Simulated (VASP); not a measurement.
**SnS2 (Berndtite-2T): GW quasiparticle gap**

Wanted: how far GW moves the Kohn-Sham levels of SnS2 (Berndtite-2T). The cell is of the CdI2 type, one of the forms listed for this formula. The start is a cell from a database of measured crystal structures.

Calculated with VASP 6.6.1; PBE; plane waves and PAW (Sn_d_GW, S_GW), in the first sound run; inputs show where later runs differ.

The database entry behind the starting cell differs from later determinations by our own check (c about 0.5 % short), so it need not match the best structure at ambient conditions.

## (1) Starting point

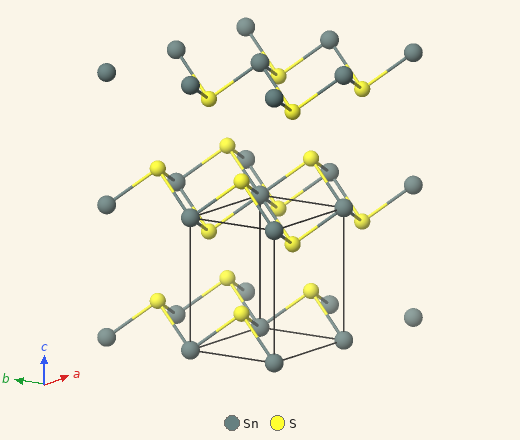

The starting structure, seen from a free direction (tin teal, sulfur yellow). 2×2×2 cells are drawn. Bonds to atoms that aren't drawn are left out. Some periodic images of atoms are drawn too.

Coordinates:

```cif
data_structure
_symmetry_space_group_name_H-M 'P 1'
_symmetry_Int_Tables_number 1
_cell_length_a 3.6390
_cell_length_b 3.6390
_cell_length_c 5.8680
_cell_angle_alpha 90.000
_cell_angle_beta 90.000
_cell_angle_gamma 120.000
_cell_volume 67.30
loop_
_atom_site_label
_atom_site_type_symbol
_atom_site_fract_x
_atom_site_fract_y
_atom_site_fract_z
_atom_site_occupancy
Sn1 Sn 0.00000 0.00000 0.00000 1
S2 S 0.33333 0.66667 0.25000 1
S3 S 0.66667 0.33333 0.75000 1
```

## (2) Ground state, k-mesh 3×3×2

The orbitals come from a self-consistent PBE run with a tight EDIFF and a narrow smearing. KPOINTS_OPT adds the bands along a path, which shows whether the mesh holds the band edges.

File INCAR:

```
SYSTEM = SnS2
PREC = Accurate
ENCUT = 300
EDIFF = 1E-08
NELM = 100
ISMEAR = 0
SIGMA = 0.01
LREAL = .FALSE.
ALGO = Normal
GGA = PE
NBANDS = 19
LORBIT = 11
LWAVE = .TRUE.
LCHARG = .FALSE.
KPAR = 2
```

File POSCAR:

```
SnS2
1.0
    3.6390000000      0.0000000000      0.0000000000
   -1.8195000000      3.1514664444      0.0000000000
    0.0000000000      0.0000000000      5.8680000000
Sn S
1 2
Direct
    0.0000000000      0.0000000000      0.0000000000
    0.3333333333      0.6666666667      0.2500000000
    0.6666666667      0.3333333333      0.7500000000
```

File KPOINTS:

```
Automatic mesh
0
Gamma
3 3 2
0 0 0
```

File KPOINTS_OPT:

```
Line mode
12
Line-mode
Reciprocal
  0.00000000   0.00000000   0.00000000 GAMMA
  0.50000000   0.00000000   0.00000000 M

  0.50000000   0.00000000   0.00000000 M
  0.33333333   0.33333333   0.00000000 K

  0.33333333   0.33333333   0.00000000 K
  0.00000000   0.00000000   0.00000000 GAMMA

  0.00000000   0.00000000   0.00000000 GAMMA
  0.00000000   0.00000000   0.50000000 A

  0.00000000   0.00000000   0.50000000 A
  0.50000000   0.00000000   0.50000000 L

  0.50000000   0.00000000   0.50000000 L
  0.33333333   0.33333333   0.50000000 H

  0.33333333   0.33333333   0.50000000 H
  0.00000000   0.00000000   0.50000000 A

  0.50000000   0.00000000   0.50000000 L
  0.50000000   0.00000000   0.00000000 M

  0.33333333   0.33333333   0.00000000 K
  0.33333333   0.33333333   0.50000000 H
```

PAW data sets: Sn_d_GW and S_GW (PBE family, release 64).

On the command line:

```console
> mpirun -np 8 vasp_std
```

Output:

```text
[banner, memory and clock lines left out]
running    8 mpi-ranks, on    1 nodes
 distrk:  each k-point on    4 cores,    2 groups
 distr:  one band on    1 cores,    4 groups

 POSCAR found type information on POSCAR SnS
 POSCAR found :  2 types and       3 ions
|                                                                             |
|           W    W    AA    RRRRR   N    N  II  N    N   GGGG   !!!           |
|           W    W   A  A   R    R  NN   N  II  NN   N  G    G  !!!           |
|           W    W  A    A  R    R  N N  N  II  N N  N  G       !!!           |
|           W WW W  AAAAAA  RRRRR   N  N N  II  N  N N  G  GGG   !            |
|           WW  WW  A    A  R   R   N   NN  II  N   NN  G    G                |
|           W    W  A    A  R    R  N    N  II  N    N   GGGG   !!!           |
|                                                                             |
|     For optimal performance we recommend to set                             |
|       NCORE = 2 up to number-of-cores-per-socket                            |
|     NCORE specifies how many cores store one orbital (NPAR=cpu/NCORE).      |
|     This setting can greatly improve the performance of VASP for DFT.       |
|     The default, NCORE=1 might be grossly inefficient on modern             |
|     multi-core architectures or massively parallel machines. Do your        |
|     Unfortunately you need to use the default for GW and RPA                |
|     calculations (for HF NCORE is supported but not extensively tested      |
|     yet).                                                                   |
|                                                                             |

 LDA part: xc-table for (Slater+PW92), standard interpolation
|                                                                             |
|           W    W    AA    RRRRR   N    N  II  N    N   GGGG   !!!           |
|           W    W   A  A   R    R  NN   N  II  NN   N  G    G  !!!           |
|           W    W  A    A  R    R  N N  N  II  N N  N  G       !!!           |
|           W WW W  AAAAAA  RRRRR   N  N N  II  N  N N  G  GGG   !            |
|           WW  WW  A    A  R   R   N   NN  II  N   NN  G    G                |
|           W    W  A    A  R    R  N    N  II  N    N   GGGG   !!!           |
|                                                                             |
|     The number of bands has been changed from the values supplied in        |
|     The orbitals not found in the WAVECAR file will be initialized with     |
|     random numbers, which is usually adequate. For correlated               |
|     calculations, however, you should redo the groundstate calculation.     |
|     I found NBANDS = 19. Now, NBANDS = 20.                                  |
|                                                                             |

 POSCAR, INCAR and KPOINTS ok, starting setup
 FFT: planning ... GRIDC
 FFT: planning ... GRID_SOFT
 FFT: planning ... GRID
 WAVECAR not read
 entering main loop
       N       E                     dE             d eps       ncg     rms          rms(c)
DAV:   1     0.130247699687E+03    0.13025E+03   -0.85300E+03   360   0.362E+03
DAV:   2    -0.326038562198E+01   -0.13351E+03   -0.13053E+03   392   0.580E+02
DAV:   3    -0.130994907713E+02   -0.98391E+01   -0.98042E+01   360   0.811E+01
DAV:   4    -0.133447582302E+02   -0.24527E+00   -0.24475E+00   380   0.113E+01
DAV:   5    -0.133702838681E+02   -0.25526E-01   -0.25522E-01   380   0.356E+00    0.915E+00
DAV:   6    -0.128170905770E+02    0.55319E+00   -0.10110E+00   400   0.306E+01    0.569E+00
DAV:   7    -0.127780251237E+02    0.39065E-01   -0.29408E-01   352   0.647E+00    0.224E+00
DAV:   8    -0.127794764234E+02   -0.14513E-02   -0.33748E-02   328   0.462E+00    0.155E-01
DAV:   9    -0.127790326380E+02    0.44379E-03   -0.54433E-03   344   0.176E+00    0.828E-02
DAV:  10    -0.127792090549E+02   -0.17642E-03   -0.95651E-04   400   0.254E-01    0.323E-02
DAV:  11    -0.127792054059E+02    0.36490E-05   -0.73978E-05   380   0.677E-02    0.111E-02
DAV:  12    -0.127792166275E+02   -0.11222E-04   -0.16044E-05   272   0.440E-02    0.420E-03
DAV:  13    -0.127792165951E+02    0.32418E-07   -0.14089E-06   368   0.222E-02    0.154E-03
DAV:  14    -0.127792165931E+02    0.19468E-08   -0.26165E-07   292   0.466E-03    0.344E-04
DAV:  15    -0.127792165895E+02    0.36234E-08   -0.30461E-08   304   0.276E-03
   1 F= -.12779217E+02 E0= -.12779217E+02  d E =-.952659E-46
 Start KPOINTS_OPT (optional k-point list driver)
k-point batch [1-6\108]
       N       E                     dE             ncg
DAV:   1    -0.765189388394E+02   -0.74725E+03      328
DAV:   2    -0.988150838432E+03   -0.91163E+03      400
DAV:   3    -0.106868040384E+04   -0.80530E+02      384
DAV:   4    -0.107092618179E+04   -0.22458E+01      384
DAV:   5    -0.107100592893E+04   -0.79747E-01      344
DAV:   6    -0.107101358363E+04   -0.76547E-02      440
DAV:   7    -0.107101365284E+04   -0.69218E-04      312
DAV:   8    -0.107101365771E+04   -0.48652E-05      444
DAV:   9    -0.107101365779E+04   -0.84672E-07      344
DAV:  10    -0.107101365780E+04   -0.84390E-08      352
[...]
k-point batch [103-108\108]
       N       E                     dE             ncg
DAV:   1    -0.218405322855E+03   -0.47447E+04      328
DAV:   2    -0.108784000692E+04   -0.86943E+03      392
DAV:   3    -0.115711886998E+04   -0.69279E+02      392
DAV:   4    -0.115852444951E+04   -0.14056E+01      360
DAV:   5    -0.115872250177E+04   -0.19805E+00      404
DAV:   6    -0.115872517167E+04   -0.26699E-02      352
DAV:   7    -0.115872523986E+04   -0.68199E-04      412
DAV:   8    -0.115872524114E+04   -0.12740E-05      348
DAV:   9    -0.115872524120E+04   -0.65888E-07      412
DAV:  10    -0.115872524121E+04   -0.63505E-09      280
 writing wavefunctions
```

The job ended after 7.6 s (8 MPI ranks of Intel Xeon 6975P-C (Granite Rapids), shared host; peak memory 1 GiB; 45 s of CPU time).

Lines that name or quote the potential files are left out of all logs, and their timing lines are given in words.

OUTCAR, selected parts (step 2):

```text
ion  position               nearest neighbor table
   1  0.000  0.000  0.000-   2 2.56   3 2.56   3 2.56   2 2.56   3 2.56   2 2.56
   2  0.333  0.667  0.250-   1 2.56   1 2.56   1 2.56
   3  0.667  0.333  0.750-   1 2.56   1 2.56   1 2.56

  LATTYP: Found a hexagonal cell.
 ALAT       =     3.6390000000
 C/A-ratio  =     1.6125309151

 Subroutine GETGRP returns: Found 12 space group operations
 (whereof 12 operations were pure point group operations)

The static configuration has the point symmetry D_3d.

 Found      6 irreducible k-points:

   k-points           NKPTS =      6   k-points in BZ     NKDIM =      6   number of bands    NBANDS=     20

   dimension x,y,z NGX =    24 NGY =   24 NGZ =   36
   dimension x,y,z NGXF=    48 NGYF=   48 NGZF=   72

   ENCUT  =  300.0 eV  22.05 Ry    4.70 a.u.   5.14  5.14  8.29*2*pi/ulx,y,z

   NELECT =      26.0000    total number of electrons

 k-points in reciprocal lattice and weights: Automatic mesh
   0.00000000  0.00000000  0.00000000       0.056
   0.33333333  0.00000000  0.00000000       0.333
   0.33333333  0.33333333  0.00000000       0.111
   0.00000000  0.00000000  0.50000000       0.056
   0.33333333  0.00000000  0.50000000       0.333
   0.33333333  0.33333333  0.50000000       0.111

 average (electrostatic) potential at core
       1 -76.3712       2 -89.7926       3 -89.7926

 E-fermi :   4.0220

 k-point     1 :       0.0000    0.0000    0.0000
  band No.  band energies     occupation
    ...
      9       3.2615      2.00000
     10       3.2615      2.00000
     11       3.5486      2.00000
     12       3.5486      2.00000
     13       3.9231      2.00000
     14       5.8651      0.00000
     15       7.5391      0.00000
     16       9.3196      0.00000
     17       9.3196      0.00000
     18      12.8097      0.00000
    ...

 k-point     2 :       0.3333    0.0000    0.0000
  band No.  band energies     occupation
    ...
      9      -0.0869      2.00000
     10       1.1807      2.00000
     11       1.6493      2.00000
     12       3.4393      2.00000
     13       3.7066      2.00000
     14       6.0317      0.00000
     15       8.5972      0.00000
     16      10.1049      0.00000
     17      10.2276      0.00000
     18      11.1447      0.00000
    ...

 k-point     3 :       0.3333    0.3333    0.0000
  band No.  band energies     occupation
    ...
      9       0.3166      2.00000
     10       0.3166      2.00000
     11       0.6586      2.00000
     12       2.4883      2.00000
     13       2.4883      2.00000
     14       5.9417      0.00000
     15      10.8885      0.00000
     16      10.8885      0.00000
     17      11.6531      0.00000
     18      11.7650      0.00000
    ...

  Total        2.5600913      2.5600913      0.9022514      0.0000000      0.0000000      0.0000000
  in kB       60.9510504     60.9510504     21.4809402      0.0000000      0.0000000      0.0000000
  external PRESSURE =      47.7943470 kB  Pullay stress =       0.0000000 kB

  energy-cutoff  :      300.00
  volume of cell :       67.30
      direct lattice vectors                 reciprocal lattice vectors
     3.639000000  0.000000000  0.000000000     0.274800769  0.158656298  0.000000000
    -1.819500000  3.151466444  0.000000000     0.000000000  0.317312596  0.000000000
     0.000000000  0.000000000  5.868000000     0.000000000  0.000000000  0.170415815

 POSITION                                       TOTAL-FORCE (eV/Angst)
 -----------------------------------------------------------------------------------
      0.00000      0.00000      0.00000         0.000000      0.000000      0.000000
     -0.00000      2.10098      1.46700        -0.000000     -0.000000      0.167600
      1.81950      1.05049      4.40100        -0.000000      0.000000     -0.167600
 -----------------------------------------------------------------------------------
    total drift:                               -0.000000      0.000000      0.000000

  FREE ENERGIE OF THE ION-ELECTRON SYSTEM (eV)
  ---------------------------------------------------
  free  energy   TOTEN  =       -12.7792165895 eV

  energy  without entropy=      -12.7792165895  energy(sigma->0) =      -12.77921659

 total charge
# of ion       s       p       d       f       tot
--------------------------------------------------
    1        0.962   0.991  10.244   0.055  12.252
    2        1.357   2.339   0.030   0.000   3.726
    3        1.357   2.339   0.030   0.000   3.726
--------------------------------------------------
tot          3.676   5.669  10.304   0.055  19.703

[... 3 further parts left out ...]
```

Numbers from this step:

- free energy (TOTEN): -12.78 eV
- Fermi energy: 4.022 eV
- pressure: 4.779 GPa
- least gap on mesh and path: 1.398 eV
- least direct gap on mesh and path: 1.915 eV

The highest empty bands on the path are converged less tightly, to about 0.1 eV. The electronic bands at the labelled points (eV, zero at the valence-band top; v1 is the highest filled band, c1 the lowest empty one):

| point | v4 | v3 | v2 | v1 | c1 | c2 | c3 | c4 |
| --- | --- | --- | --- | --- | --- | --- | --- | --- |
| Γ | -0.67 | -0.38 | -0.38 | -0.01 | 1.93 | 3.61 | 5.39 | 5.39 |
| M | -2.79 | -2.61 | -1.07 | -0.31 | 1.69 | 4.43 | 5.91 | 6.08 |
| K | -3.62 | -3.27 | -1.45 | -1.45 | 2.01 | 6.96 | 6.96 | 7.72 |
| Γ | -0.67 | -0.38 | -0.38 | -0.01 | 1.93 | 3.61 | 5.39 | 5.39 |
| A | -0.76 | -0.76 | -0.25 | -0.25 | 3.09 | 3.69 | 5.12 | 5.12 |
| L | -2.44 | -1.85 | -0.77 | -0.66 | 1.47 | 4.65 | 5.49 | 6.34 |
| H | -4.14 | -3.65 | -0.37 | -0.37 | 3.06 | 5.33 | 5.33 | 7.05 |
| A | -0.76 | -0.76 | -0.25 | -0.25 | 3.09 | 3.69 | 5.12 | 5.12 |
| jump to L | -2.44 | -1.85 | -0.77 | -0.66 | 1.47 | 4.65 | 5.49 | 6.34 |
| M | -2.79 | -2.61 | -1.07 | -0.31 | 1.69 | 4.43 | 5.91 | 6.08 |
| jump to K | -3.62 | -3.27 | -1.45 | -1.45 | 2.01 | 6.96 | 6.96 | 7.72 |
| H | -4.14 | -3.65 | -0.37 | -0.37 | 3.06 | 5.33 | 5.33 | 7.05 |

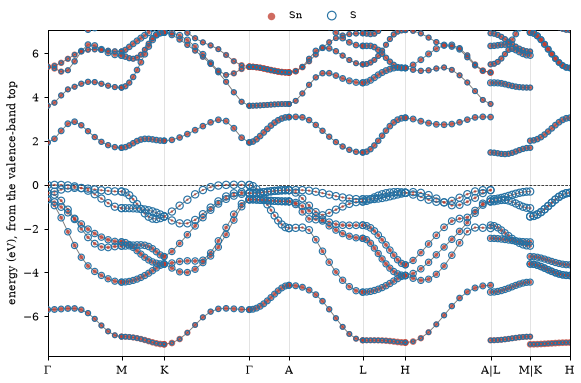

Electronic bands along the path; dots are coloured as in the legend, and their area grows with the weight.

The cell has a gap of 1.40 eV on mesh and path and a pressure of +4.8 GPa, which holds the misfit of the given cell and coordinates with this functional, and any error of cutoff, mesh and data sets. Spin-orbit coupling is left out, which can shift or reorder these edges. Forces of up to 0.17 eV/Å remain in these settings.

## (3) Empty bands, k-mesh 3×3×2

The next step needs empty bands that the ground-state run didn't converge, so the Hamiltonian is diagonalised exactly for NBANDS bands, in a single step. LOPTICS writes the k-derivatives of the orbitals (WAVEDER), which give the long-wavelength limit of the screening.

File INCAR:

```
SYSTEM = SnS2
PREC = Accurate
ENCUT = 300
ISMEAR = 0
SIGMA = 0.01
LREAL = .FALSE.
GGA = PE
NBANDS = 160
ALGO = Exact
NELM = 1
LWAVE = .TRUE.
LCHARG = .FALSE.
LOPTICS = .TRUE.
NEDOS = 1000
CSHIFT = 0.1
```

POSCAR is that of step 2.

KPOINTS is that of step 2.

On the command line:

```console
> mpirun -np 8 vasp_std
```

Output:

```text
[banner, memory and clock lines left out]
running    8 mpi-ranks, on    1 nodes
 distrk:  each k-point on    8 cores,    1 groups
 distr:  one band on    1 cores,    8 groups

 POSCAR found type information on POSCAR SnS
 POSCAR found :  2 types and       3 ions
 [... a notice as in an earlier step ...]

 LDA part: xc-table for (Slater+PW92), standard interpolation
 found WAVECAR, reading the header
  number of bands has changed, file:    20 present:   160
  trying to continue reading WAVECAR, but it might fail
 POSCAR, INCAR and KPOINTS ok, starting setup
 FFT: planning ... GRIDC
 FFT: planning ... GRID_SOFT
 FFT: planning ... GRID
 reading WAVECAR
 random initialization beyond band           20
 the WAVECAR file was read successfully
 initial charge from wavefunction
 entering main loop
       N       E                     dE             d eps       ncg     rms          rms(c)
DIA:   1    -0.127792165906E+02   -0.12779E+02    0.00000E+00     0   0.000E+00
   1 F= -.12779217E+02 E0= -.12779217E+02  d E =-.722634E-12
 writing wavefunctions
 optical routines
 imaginary and real dielectric function
 recalculating local potential from charge density
 direction            1
 direction            2
 direction            3
```

Elapsed: 3 s, on 8 MPI ranks; peak memory 1 GiB; 15 s of CPU time.

OUTCAR, selected parts (step 3):

```text
The static configuration has the point symmetry D_3d.

 Found      6 irreducible k-points:

   k-points           NKPTS =      6   k-points in BZ     NKDIM =      6   number of bands    NBANDS=    160

   NELECT =      26.0000    total number of electrons

 E-fermi :   3.9677

 k-point     2 :       0.3333    0.0000    0.0000
  band No.  band energies     occupation
    ...
      9      -0.0869      2.00000
     10       1.1807      2.00000
     11       1.6493      2.00000
     12       3.4393      2.00000
     13       3.7065      2.00000
     14       6.0317      0.00000
     15       8.5972      0.00000
     16      10.1049      0.00000
     17      10.2276      0.00000
     18      11.1446      0.00000
    ...

 k-point     3 :       0.3333    0.3333    0.0000
  band No.  band energies     occupation
    ...
      9       0.3166      2.00000
     10       0.3166      2.00000
     11       0.6586      2.00000
     12       2.4882      2.00000
     13       2.4882      2.00000
     14       5.9417      0.00000
     15      10.8884      0.00000
     16      10.8884      0.00000
     17      11.6531      0.00000
     18      11.7650      0.00000
    ...

  Total        2.5595287      2.5595287      0.9017528     -0.0000000      0.0000000     -0.0000000
  in kB       60.9376547     60.9376547     21.4690708     -0.0000000      0.0000000     -0.0000000
  external PRESSURE =      47.7814601 kB  Pullay stress =       0.0000000 kB

 POSITION                                       TOTAL-FORCE (eV/Angst)
 -----------------------------------------------------------------------------------
      0.00000      0.00000      0.00000         0.000000      0.000000      0.000000
     -0.00000      2.10098      1.46700         0.000000     -0.000000      0.167614
      1.81950      1.05049      4.40100        -0.000000      0.000000     -0.167614
 -----------------------------------------------------------------------------------
    total drift:                               -0.000000      0.000000      0.000000

  FREE ENERGIE OF THE ION-ELECTRON SYSTEM (eV)
  ---------------------------------------------------
  free  energy   TOTEN  =       -12.7792165906 eV

  energy  without entropy=      -12.7792165906  energy(sigma->0) =      -12.77921659

 plasma frequency squared (from intraband transitions) (eV^2)
  --------------------------------------------------------------------------------------
       0.000       0.000       0.000
       0.000       0.000       0.000
       0.000       0.000       0.000

[... 10 parts as in an earlier step ...]

[... 2 further parts left out ...]
```

WAVECAR now holds 160 bands for 26 electrons. Its independent-particle dielectric tensor has xx, yy, zz = 14.3, 14.3, 9.4 on this mesh, which isn't tested for convergence in mesh or bands and lacks local fields.

[end of part 1 of 3]

[Lines on the potential files, build, host, timing and source positions are cut from VASP's logs without a mark.]

[Logs are printed without paths, hosts, clocks, repeated set-up lines and the standing remarks that a program may print on its own settings, such as how far it seeks lower states.]

[Hosts, paths, dates, database ids (printed as entryN), source tags and the programs' standing remarks are cut or masked in the printed files.]

[Pressures printed for these runs are not shown converged in the cutoff: they can be off by several GPa and have the wrong sign.]

[In band tables of VASP the shares of atoms and orbitals are scaled to a sum of 1 inside the atoms' spheres.]
